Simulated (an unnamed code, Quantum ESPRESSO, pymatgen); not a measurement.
## Which functional reproduces the cell of TlInTe2?

A determination of TlInTe2 (Materials Letters 9 269 1990; from the Crystallography Open Database) has the symmetry I4/mcm by its coordinates and, in the standard setting, a = 8.4780 Å, c = 7.1855 Å; the temperature isn't stated. Of 1 other database entry left by a screen for date, conditions and known doubts (one for each paper, copies merged, outliers from papers on other subjects dropped), 1 agrees within 0.3 % on the edges; its volume differs by +0.3 %. The calculations give a static lattice, without the thermal and zero-point expansion that the measured cell holds, so a cell somewhat smaller than measured can be the better one. How near does each level of theory come, and at what cost?

Program: the unnamed code. Level of theory: plane-wave DFT, scalar-relativistic, without spin-orbit coupling; levels PBEsol, LDA, r2SCAN, r2SCAN+rVV10 and PBEsol-D3(BJ), program as each step says. Results are calculated unless marked as measured.

## 1. Starting point

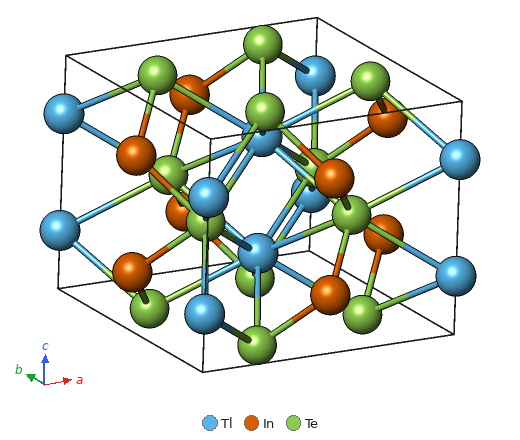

The cell as given, slightly off an axis (thallium blue, indium orange, tellurium green). This picture shows the conventional cell, with its axes. Some periodic images of atoms are drawn too.

Structure file:

```cif
data_structure
_symmetry_space_group_name_H-M 'I4/mcm'
_symmetry_Int_Tables_number 140
_cell_length_a 8.4780
_cell_length_b 8.4780
_cell_length_c 7.1855
_cell_angle_alpha 90.000
_cell_angle_beta 90.000
_cell_angle_gamma 90.000
_cell_volume 516.47
loop_
_atom_site_label
_atom_site_type_symbol
_atom_site_symmetry_multiplicity
_atom_site_Wyckoff_symbol
_atom_site_fract_x
_atom_site_fract_y
_atom_site_fract_z
_atom_site_occupancy
Tl1 Tl 4 a 0.00000 0.00000 0.25000 1
In1 In 4 b 0.00000 0.50000 0.25000 1
Te1 Te 8 h 0.18000 0.68000 0.00000 1
```

## 2. PBEsol, the base run

PBEsol is the base level; it sets the cell against which the other runs are read. The cutoff is 420 eV.

input.yaml reads:

```yaml
crystal:
  lattice:
    - [-4.239, 4.239, 3.59275]
    - [4.239, -4.239, 3.59275]
    - [4.239, 4.239, -3.59275]
  atoms:
    - { symbol: Tl, position: [0.25, 0.25, 0.0] }
    - { symbol: Tl, position: [0.75, 0.75, 0.0] }
    - { symbol: In, position: [0.75, 0.25, 0.5] }
    - { symbol: In, position: [0.25, 0.75, 0.5] }
    - { symbol: Te, position: [0.68, 0.18, 0.86] }
    - { symbol: Te, position: [0.18, 0.32, 0.5] }
    - { symbol: Te, position: [0.32, 0.82, 0.14] }
    - { symbol: Te, position: [0.82, 0.68, 0.5] }
kpoints:
  mp_grid: { grid: [6, 6, 6] }
scf:
  occupations: { method: fermi_dirac, width: 0.05 }
hamiltonian:
  xc: pbesol
  pseudopotentials: { kind: paw, paw: { folder: soft_1 }, xc_functional: pbe }
relax:
  f_tol: 0.01
  max_steps: 60
  cell: { stress_tol: 0.02 }
output:
  forces: true
  stress: true
  write_density: true
  write_potential: true
  elf: true
  volumetric_format: npy
```

On the command line:

```sh
$ dft run input.yaml --threads 4 --pin off --max-ram 16384MiB --backend cpu --events-out ev --progress --plain --runs-dir out
```

Numbers of over 12 decimals in the logs are rounded to 6 here.

The log of the run:

```text
Engine: dft, aarch64-unknown-linux-gnu
Pseudopotentials: kind: paw
Pseudopotential: Tl, paw, valence charge 13, recommended cutoff 420 eV (normal), soft_1/Tl.paw
Pseudopotential: In, paw, valence charge 13, recommended cutoff 420 eV (normal), soft_1/In.paw
Pseudopotential: Te, paw, valence charge 16, recommended cutoff 420 eV (normal), soft_1/Te.paw
Functional definition: PBEsol
  exchange = pbesol_x
  correlation = pbesol_c
Crystal: 8 atoms, lattice volume = 258.234 Å³
Basis set: ecut = 420 eV, 5065 PW (Γ), exchange–correlation on 96×96×96 points (8 copies of the dense FFT grid, shifted against one another)
Bands: 70, of which v1, the nominal top of the filled ones, is band 58 counted from 1 (57 counted from 0)
Symmetry: 16 space group operations
Space group: I4/mcm (ITA 140), of the structure as read, at distance tolerance 6.4e-5 Å
k-points: 30 of 216
Non-local potential: Tl, projectors of the file, l = 0: 2, l = 1: 2, l = 2: 2, l = 3: 1
Non-local potential: In, projectors of the file, l = 0: 2, l = 1: 2, l = 2: 2, l = 3: 1
Non-local potential: Te, projectors of the file, l = 0: 2, l = 1: 2, l = 2: 2, l = 3: 1
PAW form: soft (Blöchl's): semilocal exchange-correlation on the pseudo side does not see the compensation charge
PAW frozen core: Tl, regenerated for the run's functional, and the local potential with it (the file was generated under x = pbe(κ = 0.804, μ = 0.219515), c = pbe(β = 0.066725))
PAW frozen core: In, regenerated for the run's functional, and the local potential with it (the file was generated under x = pbe(κ = 0.804, μ = 0.219515), c = pbe(β = 0.066725))
PAW frozen core: Te, regenerated for the run's functional, and the local potential with it (the file was generated under x = pbe(κ = 0.804, μ = 0.219515), c = pbe(β = 0.066725))
PAW one-centre angular grid: Tl, 590 points (default); XC on 64 Gauss nodes
PAW one-centre angular grid: In, 590 points (default); XC on 64 Gauss nodes
PAW one-centre angular grid: Te, 590 points (default); XC on 64 Gauss nodes
Initial density: superposition of atomic densities (chi_scale 0.1, normalization cell, long waves kept (reshape's long-wave potential 0.02 eV rms))
Initial wavefunctions: pseudopotential atomic-orbital guess
Functional: x = pbesol(κ = 0.804, μ = 0.123457), c = pbesol(β = 0.046)
SCF iter   1: F=—  HF=-61255.685881 eV  |F-HF|=—  |Δ(HF+E_count)|=         —  Δρ=1.93e-2  dr2=1.24e0  ethr=3.10e-3  ⟨swp⟩=6.8  Hψ=9196  notcnv=0  defer=15
preconditioner: auto → Resta (q_TF=auto, 2.388 Å⁻¹)  ε∞=3.7  [insulator: Δε(μ)=0.286 eV  Ē_g=12.360 eV  σ=0.050 eV  W_gap=0.89  n_scr=62 (ndim 8)  ℏωp=20.1 eV  f_vac=0.000  D(μ)=0.02/eV (n_scr^D=0)  ε∞_Penn≈3.7]
SCF iter   2: F=—  HF=-61255.337029 eV  |F-HF|=—  |Δ(HF+E_count)|=   3.49e-1  Δρ=1.01e-2  dr2=2.83e-1  ethr=1.07e-3  ⟨swp⟩=3.9  Hψ=4466  notcnv=0  defer=147
SCF iter   3: F=—  HF=-61255.275360 eV  |F-HF|=—  |Δ(HF+E_count)|=   6.17e-2  Δρ=2.35e-3  dr2=1.71e-2  ethr=2.44e-4  ⟨swp⟩=3.5  Hψ=2967  notcnv=0  defer=147
SCF iter   4: F=—  HF=-61255.273393 eV  |F-HF|=—  |Δ(HF+E_count)|=   1.97e-3  Δρ=3.89e-4  dr2=5.41e-4  ethr=1.47e-5  ⟨swp⟩=2.2  Hψ=2903  notcnv=0  defer=136
SCF iter   5: F=—  HF=-61255.273554 eV  |F-HF|=—  |Δ(HF+E_count)|=   1.61e-4  Δρ=1.46e-4  dr2=6.01e-5  ethr=4.66e-7  ⟨swp⟩=2.0  Hψ=3102  notcnv=0  defer=136
SCF iter   6: F=—  HF=-61255.273691 eV  |F-HF|=—  |Δ(HF+E_count)|=   1.37e-4  Δρ=3.79e-5  dr2=4.63e-6  ethr=5.18e-8  ⟨swp⟩=2.0  Hψ=3139  notcnv=0  defer=136
SCF iter   7: F=—  HF=-61255.273691 eV  |F-HF|=—  |Δ(HF+E_count)|=   1.32e-8  Δρ=8.27e-6  dr2=1.79e-7  ethr=3.99e-9  ⟨swp⟩=2.0  Hψ=3092  notcnv=0  defer=136
SCF iter   8: F=-61255.273691 eV  HF=-61255.273691 eV  |F-HF|=3.94e-9  |Δ(HF+E_count)|=   8.72e-8  Δρ=1.80e-6  dr2=8.49e-9  ethr=8.62e-11  ⟨swp⟩=8.5  Hψ=13246  notcnv=0
SCF 1 converged in 8 iterations: F = -61255.273691 eV  dr2 = 8.49e-9
  greatest PAW one-centre occupation: 0.998 electrons in one spin orbital (limit 2), on the Te atom at site 7 (counted from 0), in its partial waves of l = 2
relax step   1: F+E_penalty+E_count = -61255.27369130 eV  Δ(F+E_penalty+E_count) = +0.000e0 eV  max|allowed force component| = 1.628e-1 eV/Å  Δτ_max = 0.0000 Å  P = -0.083 GPa  Ω = 258.234 Å³  (8 SCF iters, dr2 threshold 1.00e-7 eV, accepted)
[...]
relax step   2: F+E_penalty+E_count = -61255.29655299 eV  Δ(F+E_penalty+E_count) = -2.286e-2 eV  max|allowed force component| = 8.179e-2 eV/Å  Δτ_max = 0.0692 Å  P = -0.324 GPa  Ω = 252.691 Å³  energy of the carried Pulay correction = +7.982e-4 eV  (5 SCF iters, dr2 threshold 8.00e-7 eV, accepted)
[...]
relax step   3: F+E_penalty+E_count = -61255.30139189 eV  Δ(F+E_penalty+E_count) = -4.839e-3 eV  max|allowed force component| = 6.464e-3 eV/Å  Δτ_max = 0.0145 Å  P = -0.063 GPa  Ω = 252.364 Å³  energy of the carried Pulay correction = +8.461e-4 eV  (4 SCF iters, dr2 threshold 4.18e-7 eV, accepted)
[...]
relax step   4: F+E_penalty+E_count = -61255.30160650 eV  Δ(F+E_penalty+E_count) = -2.146e-4 eV  max|allowed force component| = 1.062e-3 eV/Å  Δτ_max = 0.0000 Å  P = +0.001 GPa  Ω = 251.933 Å³  energy of the carried Pulay correction = +9.096e-4 eV  (4 SCF iters, dr2 threshold 1.79e-8 eV, accepted)
[...]
relax step   5: F+E_penalty+E_count = -61255.30070869 eV  Δ(F+E_penalty+E_count) = +8.978e-4 eV  max|allowed force component| = 1.072e-3 eV/Å  Δτ_max = 0.0000 Å  P = +0.000 GPa  Ω = 251.933 Å³  stress off target by 1.10e-2 GPa  SCF on the basis re-selected at this cell (its energy is not comparable with the rows above)  (6 SCF iters)
basis re-selected at this cell: Δ(F+E_penalty+E_count) = +8.978e-4 eV, ΔP = -0.000 GPa vs the last step (what re-selecting the basis moved, of the pressure what is left beyond the Pulay correction that the steps carried, after the strain that the cell walked since its last selection, with what the two solves' SCF thresholds leave and, on support functions, any second-order correction that the steps lacked; it is no m [...]
SCF converged after 6 iterations
Free energy (F): -61255.300709 eV
Harris-Foulkes:  -61255.300709 eV  (|F-HF|=1.46e-11)
Internal energy: -61255.300253 eV  (E = F + TS)
E sigma→0 (E₀):  -61255.300481 eV
Entropy (-TS):   -0.000456 eV (-0.057 meV/atom)
Fermi energy:    8.890516 eV
--- Per-component energies (eV) ---
  E_band       = -1129.533721
  E_kinetic    = 1658.832475
  E_local      = -10550.354621  (includes V_loc(G=0)·N_el)
  E_nonlocal   = 1566.812179
  E_hartree    = 4825.503756
  E_xc         = -1139.488588
  E_vxc        = -834.683720  (∫ρ·V_xc dr)
  E_paw        = -46725.616466  (= ΣΔE_a)
  E_vpaw       = -2621.148140  (= ΣTr[D̂ρ^β])
  E_aug_tail   = 0.000525  (compensation charges beyond the density's cutoff)
  E_ewald      = -10893.037231
  E_core_change = 2.047717  (= ΣΔE_core)
  E_smearing   = -0.000456  (= −TS)
  E_closure    = 0.000000  (closes the sum)
  Σ components = -61255.300709   (vs F -61255.300709, Δ=0.00e0)
--- Forces (eV/Å), atoms counted from 1 ---
  atom   1  Tl    -0.00000000     0.00000000     0.00000000
  atom   2  Tl     0.00000000     0.00000000     0.00000000
  atom   3  In    -0.00000000    -0.00000000     0.00000000
  atom   4  In     0.00000000     0.00000000     0.00000000
  atom   5  Te     0.00107204     0.00107204     0.00000000
  atom   6  Te    -0.00107204     0.00107204     0.00000000
  atom   7  Te    -0.00107204    -0.00107204     0.00000000
  atom   8  Te     0.00107204    -0.00107204     0.00000000
  max |Σ_I F_I| component: 4.55e-18 eV/Å
--- Stress (GPa, compression-positive) ---
       -0.005239       0.000000       0.000000
        0.000000      -0.005239       0.000000
        0.000000       0.000000       0.010985
  P = ⅓ Tr σ = 0.0002 GPa (0.002 kbar)
--- Band table (eV; the first three rows and the last of 30) ---
  k-point 0: bands = [... 54 lower, 7.4260, 7.4260, 8.0120, 8.0335, 10.3260, 11.1881, 11.9311, 12.2549, ... 8 higher]
  k-point 1: bands = [... 54 lower, 7.0456, 7.7334, 7.9837, 8.1467, 10.0495, 10.8317, 11.4659, 12.1867, ... 8 higher]
  k-point 2: bands = [... 54 lower, 6.8458, 7.7151, 7.8796, 8.0345, 10.1472, 10.1561, 10.6781, 11.1310, ... 8 higher]
  k-point 29: bands = [... 54 lower, 7.4326, 7.4326, 8.0814, 8.7889, 9.2381, 9.9728, 11.0120, 11.0120, ... 8 higher]
--- Relaxed structure (4 steps of the walk, 4 accepted, 1 SCFs on fresh bases) ---
  F+E_penalty+E_count = -61255.30070869 eV   max|allowed force component| = 1.072e-3 eV/Å   (the final SCF, on the basis selected at the relaxed cell)
  cell:  # Å, volume = 251.9326 Å³
    - [-4.202736, 4.202736, 3.565825]
    - [4.202736, -4.202736, 3.565825]
    - [4.202736, 4.202736, -3.565825]
  atoms:
    - { symbol: Tl, position: [0.250000, 0.250000, 4.60482997628576e-19] }
    - { symbol: Tl, position: [0.750000, 0.750000, 4.604829976285762e-19] }
    - { symbol: In, position: [0.750000, 0.25, 0.500000] }
    - { symbol: In, position: [0.25, 0.750000, 0.500000] }
    - { symbol: Te, position: [0.684569, 0.184569, 0.869137] }
    - { symbol: Te, position: [0.184569, 0.315431, 0.5] }
    - { symbol: Te, position: [0.315431, 0.815431, 0.130863] }
    - { symbol: Te, position: [0.815431, 0.684569, 0.5] }
```

Wall time 31 s (4 threads of Arm Neoverse V2, shared host); peak memory 1.1 GiB; 1.9 min of CPU time.

The PAW files were generated with PBE; the program regenerates their frozen core and local potential for this functional.

Step by step:

```
step  energy less that of the first step (eV)  largest force component (eV/Å)  pressure (GPa)  volume (Å³)
   1                                   0.0000                          0.1628           -0.08       258.23
   2                                  -0.0229                          0.0818           -0.32       252.69
   3                                  -0.0277                          0.0065           -0.06       252.36
   4                                  -0.0279                          0.0011            0.00       251.93
  5*                                  -0.0270                          0.0011            0.00       251.93
```

Relaxation steps marked * repeat the geometry before them on a plane-wave basis chosen anew for their cell, so energy and pressure can jump there.

The run keeps the 16 symmetry operations that it works with, so distortions that break them were not tested.

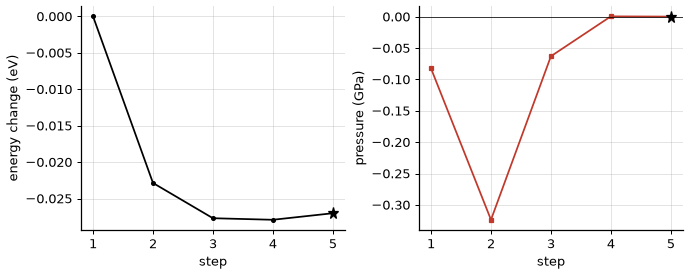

Energy and pressure along the relaxation. Stars mark steps on a basis chosen anew.

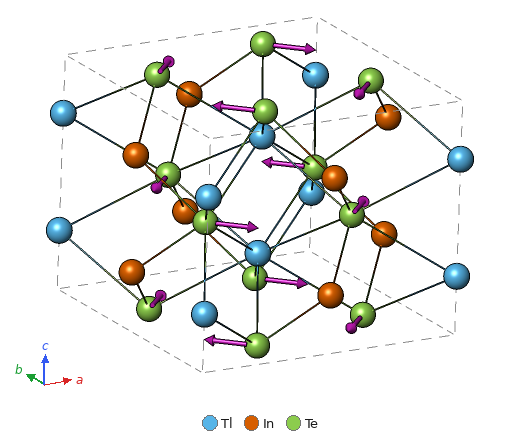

Displacements in the relaxation, exaggerated, measured against the changing cell; the longest in the cell stands for 0.05 Å. Some periodic images of atoms are drawn too.

```
conventional cell, symmetrised  before  after  change
                         a (Å)   8.478  8.405  -0.9 %
                         b (Å)   8.478  8.405  -0.9 %
                         c (Å)   7.186  7.132  -0.7 %
              volume (Å³/atom)   32.28  31.49  -2.4 %
```

The atoms that moved most (Å, as changes of fractional coordinates times the final cell):

```
atom      dx      dy     dz  length
 Te5   0.038   0.038  0.000   0.054
 Te6  -0.038   0.038  0.000   0.054
 Te7  -0.038  -0.038  0.000   0.054
 Te8   0.038  -0.038  0.000   0.054
```

The relaxed structure:

```cif
data_structure
_symmetry_space_group_name_H-M 'P 1'
_symmetry_Int_Tables_number 1
_cell_length_a 6.9312
_cell_length_b 6.9312
_cell_length_c 6.9312
_cell_angle_alpha 105.347
_cell_angle_beta 105.347
_cell_angle_gamma 118.077
_cell_volume 251.93
loop_
_atom_site_label
_atom_site_type_symbol
_atom_site_fract_x
_atom_site_fract_y
_atom_site_fract_z
_atom_site_occupancy
Tl1 Tl 0.25000 0.25000 0.00000 1
Tl2 Tl 0.75000 0.75000 0.00000 1
In3 In 0.75000 0.25000 0.50000 1
In4 In 0.25000 0.75000 0.50000 1
Te5 Te 0.68457 0.18457 0.86914 1
Te6 Te 0.18457 0.31543 0.50000 1
Te7 Te 0.31543 0.81543 0.13086 1
Te8 Te 0.81543 0.68457 0.50000 1
```

Conventional cell: a = 8.4055 Å (-0.86 %), c = 7.1316 Å (-0.75 %); volume 31.492 Å³ an atom.

PBEsol: volume error -2.4 %.

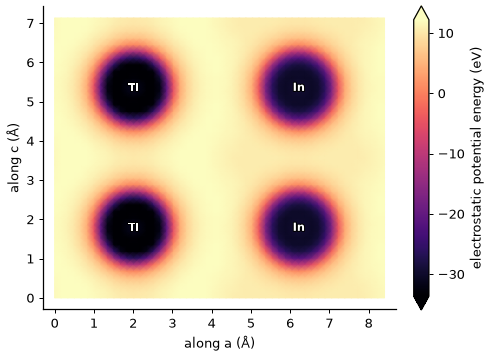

Electrostatic potential energy in the ac plane of the conventional cell at fractional y = 0.000, with atoms of Tl and In within 0.2 Å of it. With pseudopotentials it is smooth inside the atoms' cores, unlike the true potential. The map starts off the cell's origin, so that atoms lie inside it.

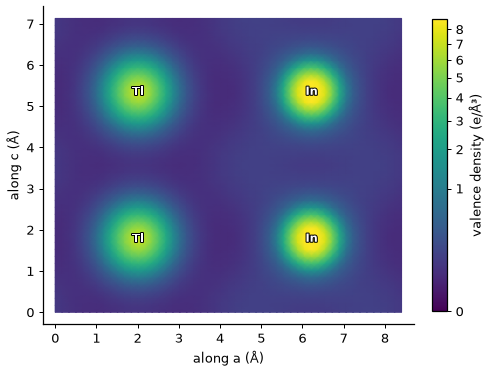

Valence density in the ac plane of the conventional cell at fractional y = 0.000, with atoms of Tl and In within 0.2 Å of it. It is the smooth field of the valence electrons, not physical close to the nuclei. The map starts off the cell's origin, so that atoms lie inside it. The colour scale is stretched toward low values.

## 3. LDA

The local density approximation comes next; it usually gives cells that are too small.

Edit input.yaml of step 2 so:

```diff
@@ -19,3 +19,3 @@
 hamiltonian:
-  xc: pbesol
+  xc: lda
   pseudopotentials: { kind: paw, paw: { folder: soft_1 }, xc_functional: pbe }
@@ -28,5 +28 @@
   stress: true
-  write_density: true
-  write_potential: true
-  elf: true
-  volumetric_format: npy
```

The log of the run:

```text
[...]
Crystal: 8 atoms, lattice volume = 258.234 Å³
Basis set: ecut = 420 eV, 5065 PW (Γ)
Bands: 70, of which v1, the nominal top of the filled ones, is band 58 counted from 1 (57 counted from 0)
Symmetry: 16 space group operations
[...]
k-points: 30 of 216
[...]
atoms:
    - { symbol: Tl, position: [0.25, 0.25, -4.092294116482209e-19] }
    - { symbol: Tl, position: [0.75, 0.75, -4.092294116482209e-19] }
    - { symbol: In, position: [0.75, 0.250000, 0.5] }
    - { symbol: In, position: [0.250000, 0.75, 0.5] }
    - { symbol: Te, position: [0.686098, 0.186098, 0.872197] }
    - { symbol: Te, position: [0.186098, 0.313902, 0.5] }
    - { symbol: Te, position: [0.313902, 0.813902, 0.127803] }
    - { symbol: Te, position: [0.813902, 0.686098, 0.5] }
[key lines of the parts left out:]
SCF converged after 6 iterations
Free energy (F): -60522.412080 eV
Fermi energy:    9.302679 eV
P = ⅓ Tr σ = -0.0043 GPa (-0.043 kbar)
```

It took 23 s on 4 threads; peak memory 1 GiB.

Conventional cell: a = 8.2866 Å (-2.26 %), c = 7.0462 Å (-1.94 %); volume 30.240 Å³ an atom.

LDA: volume error -6.3 %, against -2.4 % for PBEsol; the edges move by 1.41 % at most.

## 4. PBEsol, fixed cell

Holding the measured cell shows how hard the functional pushes on it, and relaxing the atoms shows whether the given positions are at rest.

Edit input.yaml of step 3 so:

```diff
@@ -19,3 +19,3 @@
 hamiltonian:
-  xc: lda
+  xc: pbesol
   pseudopotentials: { kind: paw, paw: { folder: soft_1 }, xc_functional: pbe }
@@ -24,3 +24,2 @@
   max_steps: 60
-  cell: { stress_tol: 0.02 }
 output:
```

The log of the run:

```text
[...]
- { symbol: Tl, position: [0.250000, 0.250000, -2.557683822801379e-19] }
    - { symbol: Tl, position: [0.750000, 0.750000, -2.5576838228013782e-19] }
    - { symbol: In, position: [0.750000, 0.25, 0.500000] }
    - { symbol: In, position: [0.25, 0.750000, 0.500000] }
    - { symbol: Te, position: [0.682682, 0.182682, 0.865363] }
    - { symbol: Te, position: [0.182682, 0.317318, 0.5] }
    - { symbol: Te, position: [0.317318, 0.817318, 0.134637] }
    - { symbol: Te, position: [0.817318, 0.682682, 0.5] }
[key lines of the parts left out:]
SCF converged after 2 iterations
Free energy (F): -61255.288153 eV
Fermi energy:    8.520336 eV
P = ⅓ Tr σ = -0.6250 GPa (-6.250 kbar)
```

Wall time 15 s (4 threads); peak memory 1 GiB; 60 s of CPU time.

Fixed cell: the pressure is -0.6 GPa, so this level wants a smaller cell; atoms move by 0.032 Å at most.

## 5. r2SCAN

One rung up, r2SCAN tells covalent, metallic and weak bonds apart. The cutoff is 500 eV.

Edit input.yaml of step 4 so:

```diff
@@ -19,4 +19,4 @@
 hamiltonian:
-  xc: pbesol
-  pseudopotentials: { kind: paw, paw: { folder: soft_1 }, xc_functional: pbe }
+  xc: r2scan
+  pseudopotentials: { kind: paw, paw: { folder: soft_1 } }
 relax:
@@ -24,2 +24,3 @@
   max_steps: 60
+  cell: { stress_tol: 0.02 }
 output:
```

The log of the run:

```text
[...]
Crystal: 8 atoms, lattice volume = 258.234 Å³
Basis set: ecut = 500 eV, 6561 PW (Γ), exchange–correlation on 216×216×216 points (64 copies of the dense FFT grid, shifted against one another)
Bands: 70, of which v1, the nominal top of the filled ones, is band 58 counted from 1 (57 counted from 0)
Symmetry: 16 space group operations
[...]
k-points: 30 of 216
[...]
atoms:
    - { symbol: Tl, position: [0.250000, 0.250000, 0] }
    - { symbol: Tl, position: [0.750000, 0.750000, 0] }
    - { symbol: In, position: [0.750000, 0.25, 0.500000] }
    - { symbol: In, position: [0.25, 0.750000, 0.500000] }
    - { symbol: Te, position: [0.677270, 0.177270, 0.854539] }
    - { symbol: Te, position: [0.177270, 0.322730, 0.5] }
    - { symbol: Te, position: [0.322730, 0.822730, 0.145461] }
    - { symbol: Te, position: [0.822730, 0.677270, 0.5] }
[key lines of the parts left out:]
SCF converged after 7 iterations
Free energy (F): -62128.190946 eV
Fermi energy:    7.862114 eV
P = ⅓ Tr σ = 0.0084 GPa (0.084 kbar)
```

Wall time 57 s (4 threads); peak memory 1.8 GiB; 3.8 min of CPU time.

The PAW files were generated with PBE; the program regenerates their frozen core for this functional.

Conventional cell: a = 8.6580 Å (+2.12 %), c = 7.2771 Å (+1.28 %); volume 34.094 Å³ an atom.

r2SCAN: volume error +5.6 %, against -2.4 % for PBEsol; the edges move by 3.00 % at most.

[end of part 1 of 2]

[Logs are printed without paths, hosts, clocks, repeated set-up lines and the standing remarks that a program may print on its own settings, such as how far it seeks lower states.]

[Hosts, paths, dates, database ids (printed as entryN), source tags and the programs' standing remarks are cut or masked in the printed files.]

[Quantum ESPRESSO's closing line is left out.]

[This study's Quantum ESPRESSO runs used version 7.5.]
